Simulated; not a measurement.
**Taking charge from the 5d level of Hf in fractions**

What happens to E and to the 5d eigenvalue of Hf when a fraction of an electron is removed? The exact functional would give straight lines between whole numbers for a frontier level.

Program: a radial shooting solver on a logarithmic mesh, Libxc functionals. Level of theory: Dirac Kohn-Sham, BLYP, spin-unpolarised, spherical densities, finite nucleus. These are calculated values, not measurements, unless marked.

**What was measured.**

From NIST: ionisation energy of Hf 6.82507 eV.

The results are compared with them further down.

### Step 1. The atom as given

| Property | Result |
| --- | --- |
| element | hafnium (Z = 72) |
| charge | 0 |
| electrons | 72 |
| configuration | [Xe] 4f14 5d(3/2: 2, 5/2: 0) 6s2 |
| nuclear rms radius | 5.347 fm |

In the logs a row gives level, spin channel, occupation and eigenvalue; Etot, Ekin, Encl (electron-nucleus), Eh (Hartree) and Exc are energies, all in hartree; err is the last residual, it the number of iterations.

A shell typed twice in an input gives the lower j, then the higher j.

### Step 2. Start: [Xe] 4f14 5d(3/2: 2, 5/2: 0) 6s2

Input:

```text
Z 72
configuration [Xe] 4f14 5d2 5d0 6s2
relativity Dirac
functional b88,lyp
spin unpolarised
j_filling energy
nucleus finite rms 5.347 fm
c 137.035999084
```

Log:

```text
1s1/2   1   2.0000       -2395.49171545
2s1/2   1   2.0000        -409.42115277
2p1/2   1   2.0000        -391.12354901
2p3/2   1   4.0000        -347.31168845
3s1/2   1   2.0000         -93.26113249
3p1/2   1   2.0000         -85.12874720
3p3/2   1   4.0000         -75.74066193
3d3/2   1   4.0000         -61.93961549
3d5/2   1   6.0000         -59.89177435
4s1/2   1   2.0000         -18.76434598
4p1/2   1   2.0000         -15.42989737
4p3/2   1   4.0000         -13.27981801
4d3/2   1   4.0000          -7.79221581
4d5/2   1   6.0000          -7.39849462
4f5/2   1   6.0000          -0.63262624
4f7/2   1   8.0000          -0.56854139
5s1/2   1   2.0000          -2.43841669
5p1/2   1   2.0000          -1.49519042
5p3/2   1   4.0000          -1.20984826
5d3/2   1   2.0000          -0.09877024
5d5/2   1   0.0000          -0.08268167
6s1/2   1   2.0000          -0.18012934
Etot -15096.558342067932
Ekin 16881.06975690429
Encl -37591.45657707812
Eh 5924.42580322118
Exc -310.5973251152833
err 3.844292445981633e-09
it 16
```

Highest occupied level: 5d3/2 at -2.688 eV.

From the orbitals of this run (lengths in bohr):

| level | occupation | energy (eV) | <r> | outermost maximum (interpolated) | 90 % within | nodes |
| --- | --- | --- | --- | --- | --- | --- |
| 5s1/2 | 2 | -66.353 | 1.136 | 1.02 | 1.64 | 4 |
| 5p1/2 | 2 | -40.686 | 1.268 | 1.10 | 1.86 | 3 |
| 5p3/2 | 4 | -32.922 | 1.380 | 1.19 | 2.03 | 3 |
| 4f5/2 | 6 | -17.215 | 0.6713 | 0.452 | 1.14 | 0 |
| 4f7/2 | 8 | -15.471 | 0.6843 | 0.457 | 1.16 | 0 |
| 6s1/2 | 2 | -4.902 | 3.468 | 2.89 | 5.18 | 5 |
| 5d3/2 | 2 | -2.688 | 2.468 | 1.67 | 4.11 | 2 |
| 5d5/2 | 0 | -2.250 | 2.611 | 1.74 | 4.38 | 2 |

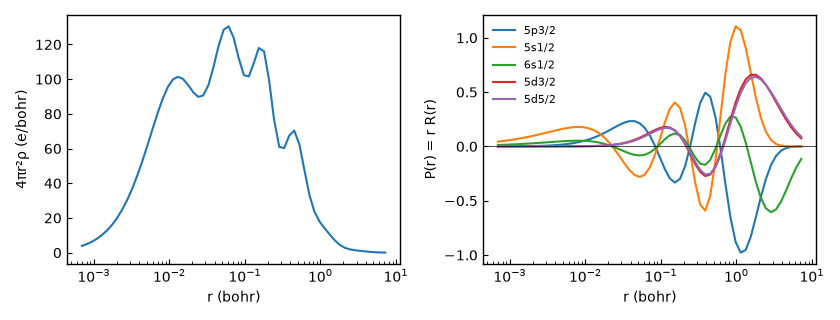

Radial density (left) and radial functions of outer levels (right).

### Step 3. 0.1 electron removed from 5d

Changes since step 2:

```diff
@@ -1,3 +1,3 @@
 Z 72
-configuration [Xe] 4f14 5d2 5d0 6s2
+configuration [Xe] 4f14 5d1.9 5d0 6s2
 relativity Dirac
```

Log:

```text
1s1/2   1   2.0000       -2395.52145775
2s1/2   1   2.0000        -409.45108844
2p1/2   1   2.0000        -391.15347514
2p3/2   1   4.0000        -347.34162370
3s1/2   1   2.0000         -93.29096199
3p1/2   1   2.0000         -85.15858064
3p3/2   1   4.0000         -75.77049105
3d3/2   1   4.0000         -61.96947181
3d5/2   1   6.0000         -59.92162764
4s1/2   1   2.0000         -18.79421502
4p1/2   1   2.0000         -15.45977258
4p3/2   1   4.0000         -13.30971176
4d3/2   1   4.0000          -7.82213191
4d5/2   1   6.0000          -7.42841785
4f5/2   1   6.0000          -0.66254945
4f7/2   1   8.0000          -0.59846081
5s1/2   1   2.0000          -2.46838027
5p1/2   1   2.0000          -1.52490233
5p3/2   1   4.0000          -1.23931512
5d3/2   1   1.9000          -0.12476975
5d5/2   1   0.0000          -0.10822499
6s1/2   1   2.0000          -0.20252292
Etot -15096.54717371624
Ekin 16881.06611300507
Encl -37589.33146115468
Eh 5922.2930618210685
Exc -310.5748873876968
err 3.872736816985323e-09
it 16
```

Energy against step 2 (start: [Xe] 4f14 5d(3/2: 2, 5/2: 0) 6s2): +0.304 eV. 5d3/2 is the highest filled level (-3.395 eV).

### Step 4. 0.2 electron removed from 5d

Changes since step 3:

```diff
@@ -1,3 +1,3 @@
 Z 72
-configuration [Xe] 4f14 5d1.9 5d0 6s2
+configuration [Xe] 4f14 5d1.8 5d0 6s2
 relativity Dirac
```

Log:

```text
1s1/2   1   2.0000       -2395.55244421
2s1/2   1   2.0000        -409.48227863
2p1/2   1   2.0000        -391.18465619
2p3/2   1   4.0000        -347.37281391
3s1/2   1   2.0000         -93.32202774
3p1/2   1   2.0000         -85.18965118
3p3/2   1   4.0000         -75.80155636
3d3/2   1   4.0000         -62.00056789
3d5/2   1   6.0000         -59.95272020
4s1/2   1   2.0000         -18.82532205
4p1/2   1   2.0000         -15.49088639
4p3/2   1   4.0000         -13.34084585
4d3/2   1   4.0000          -7.85329012
4d5/2   1   6.0000          -7.45958378
4f5/2   1   6.0000          -0.69371122
4f7/2   1   8.0000          -0.62961815
5s1/2   1   2.0000          -2.49957166
5p1/2   1   2.0000          -1.55581302
5p3/2   1   4.0000          -1.26995362
5d3/2   1   1.8000          -0.15177215
5d5/2   1   0.0000          -0.13477473
6s1/2   1   2.0000          -0.22560152
Etot -15096.533354703586
Ekin 16881.06017973142
Encl -37587.11760042463
Eh 5920.0752873085785
Exc -310.5512213189546
err 7.394151326790974e-09
it 16
```

Energy against step 2 (start: [Xe] 4f14 5d(3/2: 2, 5/2: 0) 6s2): +0.680 eV. Highest occupied level: 5d3/2 at -4.130 eV.

### Step 5. 0.3 electron removed from 5d

Changes since step 4:

```diff
@@ -1,3 +1,3 @@
 Z 72
-configuration [Xe] 4f14 5d1.8 5d0 6s2
+configuration [Xe] 4f14 5d1.7 5d0 6s2
 relativity Dirac
```

Log:

```text
1s1/2   1   2.0000       -2395.58459849
2s1/2   1   2.0000        -409.51464621
2p1/2   1   2.0000        -391.21701512
2p3/2   1   4.0000        -347.40518199
3s1/2   1   2.0000         -93.35425209
3p1/2   1   2.0000         -85.22188120
3p3/2   1   4.0000         -75.83378016
3d3/2   1   4.0000         -62.03282610
3d5/2   1   6.0000         -59.98497438
4s1/2   1   2.0000         -18.85758899
4p1/2   1   2.0000         -15.52316069
4p3/2   1   4.0000         -13.37314211
4d3/2   1   4.0000          -7.88561218
4d5/2   1   6.0000          -7.49191411
4f5/2   1   6.0000          -0.72603277
4f7/2   1   8.0000          -0.66193464
5s1/2   1   2.0000          -2.53191004
5p1/2   1   2.0000          -1.58784192
5p3/2   1   4.0000          -1.30168360
5d3/2   1   1.7000          -0.17971575
5d5/2   1   0.0000          -0.16226819
6s1/2   1   2.0000          -0.24932144
Etot -15096.516787936966
Ekin 16881.05182937041
Encl -37584.820438536095
Eh 5917.77822001222
Exc -310.5263987835032
err 5.781335763241379e-09
it 16
```

Energy against step 2 (start: [Xe] 4f14 5d(3/2: 2, 5/2: 0) 6s2): +1.131 eV. Highest occupied level: 5d3/2 at -4.890 eV.

### Step 6. 0.4 electron removed from 5d

Changes since step 5:

```diff
@@ -1,3 +1,3 @@
 Z 72
-configuration [Xe] 4f14 5d1.7 5d0 6s2
+configuration [Xe] 4f14 5d1.6 5d0 6s2
 relativity Dirac
```

Log:

```text
1s1/2   1   2.0000       -2395.61785625
2s1/2   1   2.0000        -409.54812614
2p1/2   1   2.0000        -391.25048701
2p3/2   1   4.0000        -347.43866293
3s1/2   1   2.0000         -93.38756953
3p1/2   1   2.0000         -85.25520523
3p3/2   1   4.0000         -75.86709697
3d3/2   1   4.0000         -62.06618098
3d5/2   1   6.0000         -60.01832471
4s1/2   1   2.0000         -18.89094992
4p1/2   1   2.0000         -15.55652955
4p3/2   1   4.0000         -13.40653453
4d3/2   1   4.0000          -7.91903198
4d5/2   1   6.0000          -7.52534270
4f5/2   1   6.0000          -0.75944753
4f7/2   1   8.0000          -0.69534368
5s1/2   1   2.0000          -2.56532685
5p1/2   1   2.0000          -1.62092070
5p3/2   1   4.0000          -1.33443718
5d3/2   1   1.6000          -0.20854854
5d5/2   1   0.0000          -0.19065275
6s1/2   1   2.0000          -0.27364669
Etot -15096.497381939633
Ekin 16881.04094394065
Encl -37582.44456227758
Eh 5915.406717208999
Exc -310.5004808117016
err 1.1829960455211764e-08
it 16
```

E − E(step 2, start: [Xe] 4f14 5d(3/2: 2, 5/2: 0) 6s2) = +1.659 eV. Highest occupied level: 5d3/2 at -5.675 eV.

### Step 7. 0.5 electron removed from 5d

Changes since step 6:

```diff
@@ -1,3 +1,3 @@
 Z 72
-configuration [Xe] 4f14 5d1.6 5d0 6s2
+configuration [Xe] 4f14 5d1.5 5d0 6s2
 relativity Dirac
```

Log:

```text
1s1/2   1   2.0000       -2395.65216184
2s1/2   1   2.0000        -409.58266220
2p1/2   1   2.0000        -391.28501572
2p3/2   1   4.0000        -347.47320056
3s1/2   1   2.0000         -93.42192338
3p1/2   1   2.0000         -85.28956662
3p3/2   1   4.0000         -75.90145009
3d3/2   1   4.0000         -62.10057590
3d5/2   1   6.0000         -60.05271455
4s1/2   1   2.0000         -18.92534775
4p1/2   1   2.0000         -15.59093584
4p3/2   1   4.0000         -13.44096593
4d3/2   1   4.0000          -7.95349226
4d5/2   1   6.0000          -7.55981227
4f5/2   1   6.0000          -0.79389778
4f7/2   1   8.0000          -0.72978754
5s1/2   1   2.0000          -2.59976249
5p1/2   1   2.0000          -1.65498999
5p3/2   1   4.0000          -1.36815537
5d3/2   1   1.5000          -0.23822549
5d5/2   1   0.0000          -0.21988295
6s1/2   1   2.0000          -0.29854674
Etot -15096.475050098239
Ekin 16881.02741530332
Encl -37579.99394210897
Eh 5912.964997461282
Exc -310.4735207538696
err 1.1828226167349548e-08
it 17
```

E − E(step 2, start: [Xe] 4f14 5d(3/2: 2, 5/2: 0) 6s2) = +2.266 eV. The top filled level is 5d3/2, -6.482 eV.

### Step 8. 0.6 electron removed from 5d

Changes since step 7:

```diff
@@ -1,3 +1,3 @@
 Z 72
-configuration [Xe] 4f14 5d1.5 5d0 6s2
+configuration [Xe] 4f14 5d1.4 5d0 6s2
 relativity Dirac
```

Log:

```text
1s1/2   1   2.0000       -2395.68746626
2s1/2   1   2.0000        -409.61820482
2p1/2   1   2.0000        -391.32055177
2p3/2   1   4.0000        -347.50874532
3s1/2   1   2.0000         -93.45726367
3p1/2   1   2.0000         -85.32491541
3p3/2   1   4.0000         -75.93678954
3d3/2   1   4.0000         -62.13596092
3d5/2   1   6.0000         -60.08809394
4s1/2   1   2.0000         -18.96073210
4p1/2   1   2.0000         -15.62632920
4p3/2   1   4.0000         -13.47638585
4d3/2   1   4.0000          -7.98894247
4d5/2   1   6.0000          -7.59527222
4f5/2   1   6.0000          -0.82933254
4f7/2   1   8.0000          -0.76521524
5s1/2   1   2.0000          -2.63516413
5p1/2   1   2.0000          -1.68999721
5p3/2   1   4.0000          -1.40278604
5d3/2   1   1.4000          -0.26870678
5d5/2   1   0.0000          -0.24991868
6s1/2   1   2.0000          -0.32399508
Etot -15096.449710030312
Ekin 16881.011141892923
Encl -37577.47207654464
Eh 5910.456790781379
Exc -310.44556615997567
err 2.9230594755224674e-09
it 17
```

Energy against step 2 (start: [Xe] 4f14 5d(3/2: 2, 5/2: 0) 6s2): +2.956 eV. 5d3/2 is the highest filled level (-7.312 eV).

### Step 9. 0.7 electron removed from 5d

Changes since step 8:

```diff
@@ -1,3 +1,3 @@
 Z 72
-configuration [Xe] 4f14 5d1.4 5d0 6s2
+configuration [Xe] 4f14 5d1.3 5d0 6s2
 relativity Dirac
```

Log:

```text
1s1/2   1   2.0000       -2395.72372575
2s1/2   1   2.0000        -409.65470974
2p1/2   1   2.0000        -391.35705097
2p3/2   1   4.0000        -347.54525300
3s1/2   1   2.0000         -93.49354575
3p1/2   1   2.0000         -85.36120698
3p3/2   1   4.0000         -75.97307067
3d3/2   1   4.0000         -62.17229142
3d5/2   1   6.0000         -60.12441827
4s1/2   1   2.0000         -18.99705792
4p1/2   1   2.0000         -15.66266454
4p3/2   1   4.0000         -13.51274917
4d3/2   1   4.0000          -8.02533739
4d5/2   1   6.0000          -7.63167732
4f5/2   1   6.0000          -0.86570619
4f7/2   1   8.0000          -0.80158113
5s1/2   1   2.0000          -2.67148437
5p1/2   1   2.0000          -1.72589524
5p3/2   1   4.0000          -1.43828248
5d3/2   1   1.3000          -0.29995671
5d5/2   1   0.0000          -0.28072403
6s1/2   1   2.0000          -0.34996830
Etot -15096.42128312111
Ekin 16880.992027553657
Encl -37574.88208846227
Eh 5907.885437801244
Exc -310.41666001374193
err 4.575226139233196e-09
it 17
```

E − E(step 2, start: [Xe] 4f14 5d(3/2: 2, 5/2: 0) 6s2) = +3.730 eV. Highest occupied level: 5d3/2 at -8.162 eV.

### Step 10. 0.8 electron removed from 5d

Changes since step 9:

```diff
@@ -1,3 +1,3 @@
 Z 72
-configuration [Xe] 4f14 5d1.3 5d0 6s2
+configuration [Xe] 4f14 5d1.2 5d0 6s2
 relativity Dirac
```

Log:

```text
1s1/2   1   2.0000       -2395.76090080
2s1/2   1   2.0000        -409.69213700
2p1/2   1   2.0000        -391.39447345
2p3/2   1   4.0000        -347.58268367
3s1/2   1   2.0000         -93.53072932
3p1/2   1   2.0000         -85.39840107
3p3/2   1   4.0000         -76.01025319
3d3/2   1   4.0000         -62.20952716
3d5/2   1   6.0000         -60.16164727
4s1/2   1   2.0000         -19.03428455
4p1/2   1   2.0000         -15.69990118
4p3/2   1   4.0000         -13.55001511
4d3/2   1   4.0000          -8.06263620
4d5/2   1   6.0000          -7.66898669
4f5/2   1   6.0000          -0.90297748
4f7/2   1   8.0000          -0.83884399
5s1/2   1   2.0000          -2.70868025
5p1/2   1   2.0000          -1.76264142
5p3/2   1   4.0000          -1.47460247
5d3/2   1   1.2000          -0.33194290
5d5/2   1   0.0000          -0.31226647
6s1/2   1   2.0000          -0.37644543
Etot -15096.389694154315
Ekin 16880.96998145526
Encl -37572.22679571052
Eh 5905.25396174543
Exc -310.38684164448375
err 9.720476275273939e-09
it 17
```

Energy against step 2 (start: [Xe] 4f14 5d(3/2: 2, 5/2: 0) 6s2): +4.589 eV. 5d3/2 is the highest filled level (-9.033 eV).

### Step 11. 0.9 electron removed from 5d

Changes since step 10:

```diff
@@ -1,3 +1,3 @@
 Z 72
-configuration [Xe] 4f14 5d1.2 5d0 6s2
+configuration [Xe] 4f14 5d1.1 5d0 6s2
 relativity Dirac
```

Log:

```text
1s1/2   1   2.0000       -2395.79895556
2s1/2   1   2.0000        -409.73045035
2p1/2   1   2.0000        -391.43278301
2p3/2   1   4.0000        -347.62100109
3s1/2   1   2.0000         -93.56877778
3p1/2   1   2.0000         -85.43646109
3p3/2   1   4.0000         -76.04830047
3d3/2   1   4.0000         -62.24763156
3d5/2   1   6.0000         -60.19974436
4s1/2   1   2.0000         -19.07237497
4p1/2   1   2.0000         -15.73800210
4p3/2   1   4.0000         -13.58814659
4d3/2   1   4.0000          -8.10080171
4d5/2   1   6.0000          -7.70716314
4f5/2   1   6.0000          -0.94110887
4f7/2   1   8.0000          -0.87696624
5s1/2   1   2.0000          -2.74671253
5p1/2   1   2.0000          -1.80019683
5p3/2   1   4.0000          -1.51170756
5d3/2   1   1.1000          -0.36463574
5d5/2   1   0.0000          -0.34451629
6s1/2   1   2.0000          -0.40340757
Etot -15096.354870985388
Ekin 16880.944917833178
Encl -37569.5087595808
Eh 5902.565118080216
Exc -310.3561473179824
err 1.1013947060419543e-08
it 17
```

E − E(step 2, start: [Xe] 4f14 5d(3/2: 2, 5/2: 0) 6s2) = +5.537 eV. The top filled level is 5d3/2, -9.922 eV.

### Step 12. 1 electron removed from 5d

Changes since step 11:

```diff
@@ -1,3 +1,3 @@
 Z 72
-configuration [Xe] 4f14 5d1.1 5d0 6s2
+configuration [Xe] 4f14 5d1 5d0 6s2
 relativity Dirac
```

Log:

```text
1s1/2   1   2.0000       -2395.83785730
2s1/2   1   2.0000        -409.76961660
2p1/2   1   2.0000        -391.47194654
2p3/2   1   4.0000        -347.66017211
3s1/2   1   2.0000         -93.60765764
3p1/2   1   2.0000         -85.47535357
3p3/2   1   4.0000         -76.08717904
3d3/2   1   4.0000         -62.28657116
3d5/2   1   6.0000         -60.23867607
4s1/2   1   2.0000         -19.11129532
4p1/2   1   2.0000         -15.77693342
4p3/2   1   4.0000         -13.62710966
4d3/2   1   4.0000          -8.13979991
4d5/2   1   6.0000          -7.74617261
4f5/2   1   6.0000          -0.98006596
4f7/2   1   8.0000          -0.91591349
5s1/2   1   2.0000          -2.78554523
5p1/2   1   2.0000          -1.83852583
5p3/2   1   4.0000          -1.54956254
5d3/2   1   1.0000          -0.39800801
5d5/2   1   0.0000          -0.37744618
6s1/2   1   2.0000          -0.43083747
Etot -15096.316744353035
Ekin 16880.916754862345
Encl -37566.73032079486
Eh 5899.821432250437
Exc -310.3246106709594
err 6.685534228541174e-09
it 16
```

E − E(step 2, start: [Xe] 4f14 5d(3/2: 2, 5/2: 0) 6s2) = +6.574 eV. The top filled level is 5d3/2, -10.830 eV.

### Step 13. Summary of results

| removed (e) | E − E(0) (eV) | eigenvalue (eV) | E minus straight line (eV) |
| --- | --- | --- | --- |
| 0 | 0.000 | -2.688 | 0.000 |
| 0.1 | 0.304 | -3.395 | -0.354 |
| 0.2 | 0.680 | -4.130 | -0.635 |
| 0.3 | 1.131 | -4.890 | -0.842 |
| 0.4 | 1.659 | -5.675 | -0.971 |
| 0.5 | 2.266 | -6.482 | -1.021 |
| 0.6 | 2.956 | -7.312 | -0.988 |
| 0.7 | 3.730 | -8.162 | -0.872 |
| 0.8 | 4.589 | -9.033 | -0.670 |
| 0.9 | 5.537 | -9.922 | -0.380 |
| 1 | 6.574 | -10.830 | 0.000 |

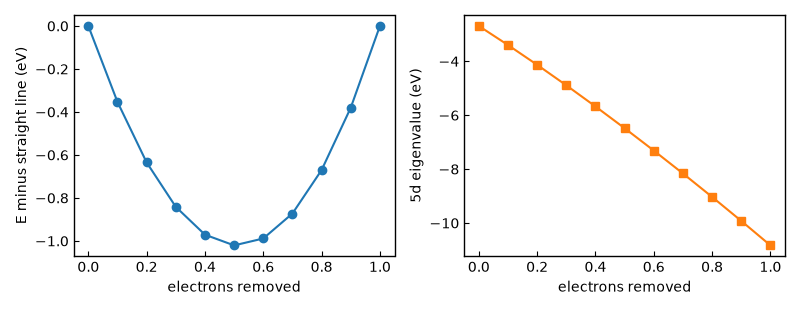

Left: the energy against the straight line between the ends. Right: the eigenvalue of the level emptied.

What this shows: Removing the whole electron costs 6.574 eV, against 2.688 eV from minus the starting eigenvalue. Slater's transition state, half an electron removed, gives 6.482 eV. The trapezoid integral of minus the eigenvalue gives 6.576 eV over the range, against 6.574 eV from the energies (Janak's theorem). The eigenvalue moves by 8.14 eV per electron. E bends below the straight line by 1.02 eV at 0.5 electron removed: the delocalisation error of the functional. NIST lists 6.825 eV (measured) for the ionisation energy of Hf.

Run times: 11 timed runs behind this needed 0.19 to 0.21 s of wall time each (median 0.2 s), on one thread (processor not recorded).
